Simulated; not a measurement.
# Collinear magnetic orders of MnMoN2, part 2 of 2

Does MnMoN2 prefer parallel or opposed moments?

Plane-wave spin-polarised DFT; first run at PBEsol; each input names its own settings.

So far, largest site moment (μB): step 2 (run 1 (ferro ++++)) 3.06; step 3 (start 2: ferri ++−−) 3.13.

In doubt: couplings from runs with rigid moments are approximate, which bears on exchange couplings and what follows from them.

## (4) Run 3 (antiferro q=(0,1/2,1/2) +−+−+−−+)

Level of this step: PBEsol; plane-wave spin-polarised DFT, collinear, default PAW files, self-consistent single point.

Wavevectors q are in fractions of the reciprocal vectors of the first cell as typed.

The cell is doubled to 16 atoms to hold this order.

input.yaml

```yaml
crystal:
  lattice:
    - [2.9249596777, 0.0, 0.0]
    - [-2.9249596776, 5.0661787718, 0.0]
    - [-1.4624798388, 2.5330893859, 11.11290431]
  atoms:
    - { symbol: Mn, position: [0.0, 0.0, 0.0], spin: 4.5 }
    - { symbol: Mn, position: [0.0, 0.5, 0.0], spin: -4.5 }
    - { symbol: Mn, position: [0.0, 0.75, 0.5], spin: 4.5 }
    - { symbol: Mn, position: [0.0, 0.25, 0.5], spin: -4.5 }
    - { symbol: Mo, position: [0.0, 0.625, 0.75], spin: 2.0 }
    - { symbol: Mo, position: [0.0, 0.125, 0.75], spin: -2.0 }
    - { symbol: Mo, position: [0.0, 0.875, 0.25], spin: -2.0 }
    - { symbol: Mo, position: [0.0, 0.375, 0.25], spin: 2.0 }
    - { symbol: "N", position: [0.66666667, 0.73338023, 0.86657287] }
    - { symbol: "N", position: [0.66666667, 0.23338023, 0.86657287] }
    - { symbol: "N", position: [0.33333333, 0.1500469, 0.36657287] }
    - { symbol: "N", position: [0.33333333, 0.6500469, 0.36657287] }
    - { symbol: "N", position: [0.66666667, 0.8499531, 0.63342713] }
    - { symbol: "N", position: [0.66666667, 0.3499531, 0.63342713] }
    - { symbol: "N", position: [0.33333333, 0.26661977, 0.13342713] }
    - { symbol: "N", position: [0.33333333, 0.76661977, 0.13342713] }
magnetization:
  spin_polarized: true
kpoints:
  mp_grid: { grid: [9, 9, 9] }
hamiltonian:
  xc: pbesol
scf:
  occupations: { method: fermi_dirac, width: 0.1 }
checkpoint:
  write: ground.run
  compress: false
  write_wavefunctions: false
  write_every: 100000
```

On the command line:

```console
> dft run input.yaml --threads 4 --pin off --max-ram 8192MiB --backend cpu --events-out ev --progress --plain --runs-dir out
```

Numbers of over 12 decimals in the logs are rounded to 6 here.

Output:

```text
[...]
Crystal: 16 atoms, lattice volume = 164.675 Å³
Basis set: ecut = 420 eV, 3209 PW (Γ)
Bands: 110, of which v1, the nominal top of the filled ones, is band 78 counted from 1 (77 counted from 0)
Symmetry: 2 space group operations
[...]
k-points: 205 of 729 (time reversal used)
[...]
Starting moments: Σ|m| = 26 μB on 8 of 16 sites
[...]
Free energy (F): -38099.801428 eV
[...]
Internal energy: -38099.642774 eV  (E = F + TS)
E sigma→0 (E₀):  -38099.722101 eV
Entropy (-TS):   -0.158654 eV (-9.916 meV/atom)
Fermi energy:    17.238468 eV
[...]
[key lines of the parts left out:]
SCF converged after 14 iterations
Magnetization: 0.0000 μB (78.0000 up, 78.0000 down)
```

The job ended after 3.9 min (4 threads of Arm Neoverse V1, shared host; peak memory 4.1 GiB).

Site moment by atom:

```
atom  site moment (μB)
 Mn1              3.51
 Mn2             -3.51
 Mn3              3.51
 Mn4             -3.51
 Mo5              0.00
 Mo6              0.00
 Mo7             -0.06
 Mo8              0.06
  N9             -0.04
 N10              0.04
 N11             -0.02
 N12              0.02
 N13              0.04
 N14             -0.04
 N15             -0.02
 N16              0.02
```

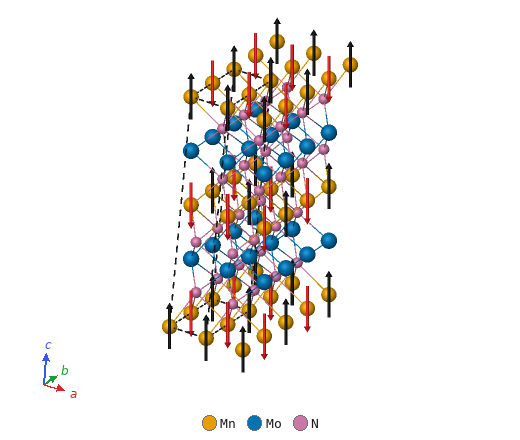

Site moment as arrows, the longest 3.51 μB. Up and down stand for the sign. Arrows give size and sign along the axis of quantisation, drawn up and down the page. The two directions have two colours. Bonds to atoms that aren't drawn are left out. 2×2×1 cells are drawn. Some periodic images of atoms are drawn too.

The run ends antiferromagnetic, with moments up to 3.51 μB; some typed moments fell under 0.15 μB, 37.9 meV an atom below the first run in free energy.

## (5) Start 4: antiferro +−+−

A self-consistent run from these starting moments shows which magnetic state they lead to.

input.yaml, the sections that differ from step 4:

```yaml
crystal:
  lattice:
    - [2.9249596777, 0.0, 0.0]
    - [-1.4624798388, 2.5330893859, 0.0]
    - [0.0, 0.0, 11.11290431]
  atoms:
    - { symbol: Mn, position: [0.0, 0.0, 0.0], spin: 4.5 }
    - { symbol: Mn, position: [0.0, 0.0, 0.5], spin: -4.5 }
    - { symbol: Mo, position: [0.0, 0.0, 0.75], spin: 2.0 }
    - { symbol: Mo, position: [0.0, 0.0, 0.25], spin: -2.0 }
    - { symbol: "N", position: [0.66666667, 0.33333333, 0.86657287] }
    - { symbol: "N", position: [0.33333333, 0.66666667, 0.36657287] }
    - { symbol: "N", position: [0.66666667, 0.33333333, 0.63342713] }
    - { symbol: "N", position: [0.33333333, 0.66666667, 0.13342713] }
kpoints:
  mp_grid: { grid: [10, 10, 2] }
# magnetization, hamiltonian, scf, checkpoint: as in step 4
```

Output:

```text
[...]
Crystal: 8 atoms, lattice volume = 82.338 Å³
Basis set: ecut = 420 eV, 1597 PW (Γ)
Bands: 55, of which v1, the nominal top of the filled ones, is band 39 counted from 1 (38 counted from 0)
Symmetry: 6 space group operations
[...]
k-points: 28 of 200 (time reversal used)
[...]
Starting moments: Σ|m| = 13 μB on 4 of 8 sites
[...]
Per-site moments (μB) at R_I (Å): [(3.131884, 0.927014), (-3.131873, 0.927014), (-1.2231686266285564e-6, 0.877959), (1.2835858146409467e-6, 0.877959), (0.011356, 0.877959), (-0.011354, 0.877959), (-0.011351, 0.877959), (0.011353, 0.877959)]
Free energy (F): -19049.681181 eV
[...]
Internal energy: -19049.556672 eV  (E = F + TS)
E sigma→0 (E₀):  -19049.618926 eV
Entropy (-TS):   -0.124509 eV (-15.564 meV/atom)
Fermi energy:    17.168476 eV
[...]
[key lines of the parts left out:]
SCF converged after 14 iterations
Magnetization: 0.0000 μB (39.0000 up, 39.0000 down)
```

Wall time 12 s (4 threads); peak memory 0.52 GiB.

The run ends antiferromagnetic, with moments up to 3.13 μB; some typed moments fell under 0.15 μB, 10.5 meV an atom below the first run in free energy.

## (6) Ranking

Lowest of the starts tried; no proof of the ground state; magnetic atoms are those with over 0.25 μB in the lowest state with moments; «order kept» is no where a typed moment turned over or fell under 0.15 μB. Ranking, by row:

```
                     typed order        final state  order kept  energy over the lowest (meV an atom)  energy (meV a magnetic atom)  largest moment (μB)  net moment (μB a cell)  atoms
antiferro q=(0,1/2,1/2) +-+-+--+  antiferromagnetic          no                                     0                             0                3.509                       0     16
                      ferri ++--  antiferromagnetic          no                                 27.44                         109.8                3.132                       0      8
                  antiferro +-+-  antiferromagnetic          no                                 27.44                         109.8                3.132                       0      8
                      ferro ++++      ferromagnetic          no                                 37.95                         151.8                3.056                   6.894      8
```

## (7) Outcome

```yaml
lowest_state_found: antiferromagnetic (typed antiferro q=(0,1/2,1/2) +−+−+−−+)
largest_site_moment_in_that_state: 3.51 μB
net_moment_a_cell_in_that_state: 0 μB
next_state: antiferromagnetic, 110 meV a magnetic atom higher
```

What this shows: Of the runs that finished, the antiferromagnetic state from the start «antiferro q=(0,1/2,1/2) +−+−+−−+» lies lowest, with moments up to 3.51 μB, 110 meV a magnetic atom below the next, another antiferromagnetic state. A coupling run on the lowest state with moments reads a negative rotation (-24 meV a cell at q = (0.20, -0.20, 0.40) of its cell, a point of a coarse mesh), so another order, collinear or not, may lie lower; for orders in the ranking the self-consistent energies outweigh this reading.

Caveats: The k meshes of the cells are not all equivalent, which blurs small differences. Only free energies at a smearing of 0.1 eV are compared; with states at the Fermi level the differences shift at zero width. Only 3 distinct end states were reached, which is no proof of the ground state: further patterns and wavevectors are not in the ranking. The cell is a computed entry of a database, at its computed volume; whether it is the phase that this substance takes at low temperature was not checked, so the results belong to this structure alone.

[Logs and program files are shortened in this print: banners, set-up blocks, solver, clock and traceback lines can be left out without a mark of their own.]

[Logs are printed without paths, hosts, clocks, repeated set-up lines and the standing remarks that a program may print on its own settings, such as how far it seeks lower states.]

[Hosts, paths, dates, database ids (printed as entryN), source tags and the programs' standing remarks are cut or masked in the printed files.]

[Where a cell is said to come from a database of computed structures, the database is the Materials Project.]
